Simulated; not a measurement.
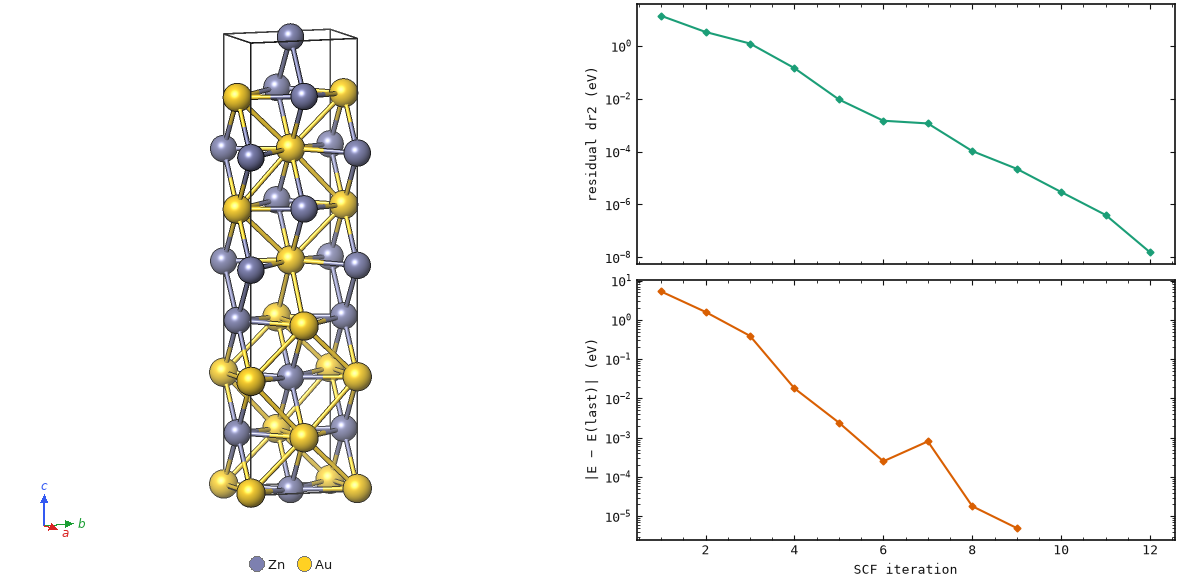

Beside the plot: the structure.

The plot shows the SCF iterations of a calculation: density residual dr2, distance of the Harris–Foulkes energy from its last value. Energy differences below 3 × 10⁻⁶ eV aren't drawn.

ZnAu (interface cell, 16 atoms in the cell), run with an electronic-structure code.

```
crystal:
  lattice:
    - [3.1281886271, 0.0, 0.0]
    - [0.0, 4.4239267821, 0.0]
    - [0.0, 0.0, 17.8345500721]
  atoms:
    - { symbol: Zn, position: [0.5, 0.5, 0.2466467487] }
    - { symbol: Zn, position: [0.5, 0.0, 0.1283532513] }
    - { symbol: Au, position: [0.0, 0.0, 0.0054117125] }
    - { symbol: Au, position: [0.0, 0.5, 0.1227139352] }
    - { symbol: Au, position: [0.5, 0.5, 0.5054117125] }
    - { symbol: Zn, position: [0.5, 0.0, 0.3767889558] }
    - { symbol: Au, position: [0.0, 1.0, 0.2522860648] }
    - { symbol: Au, position: [0.0, 0.5, 0.3695882875] }
    - { symbol: Au, position: [0.5, 0.5, 0.7522860648] }
    - { symbol: Au, position: [0.5, 1.0, 0.6227139352] }
    - { symbol: Zn, position: [0.0, 1.0, 0.4982110442] }
    - { symbol: Zn, position: [0.0, 0.5, 0.6283532513] }
    - { symbol: Zn, position: [0.5, 0.5, -0.0017889558] }
    - { symbol: Au, position: [0.5, 1.0, 0.8695882875] }
    - { symbol: Zn, position: [0.0, 0.0, 0.7466467487] }
    - { symbol: Zn, position: [0.0, 0.5, 0.8767889558] }
basis:
  ecutwfc: 420
kpoints:
  mp_grid: { grid: [12, 8, 2] }
hamiltonian:
  xc: pbesol
  hubbard: { sites: [{ species: Au, l: d, u_eff: 40.0 }] }
scf:
  occupations: { method: gaussian, width: 0.1 }
  max_iter: 80
output:
  forces: true
  eigenvalues: true
  stress: true
```

Run as:
```bash
dft run input.yaml --threads 2 --pin off --max-ram 5120MiB --backend cpu --events-out ev --progress --plain --runs-dir out
```

Question: How did this run end?

Answer: Converged, in 12 iterations. The residual falls at every step. From the first spectrum the program read the system as a metal and chose the Kerker preconditioner.

Question: Is anything amiss with this input?

Answer: The input holds a fault (an enormous or negative U). The SCF closed all the same, which doesn't make the results meaningful for the real system.

Timing: the run behind this (16 atoms in its input) took 2.2 min (wall time) on 2 threads of Arm Neoverse V1, with a peak memory of 2.9 GiB. The host was shared, and the program was a development build.
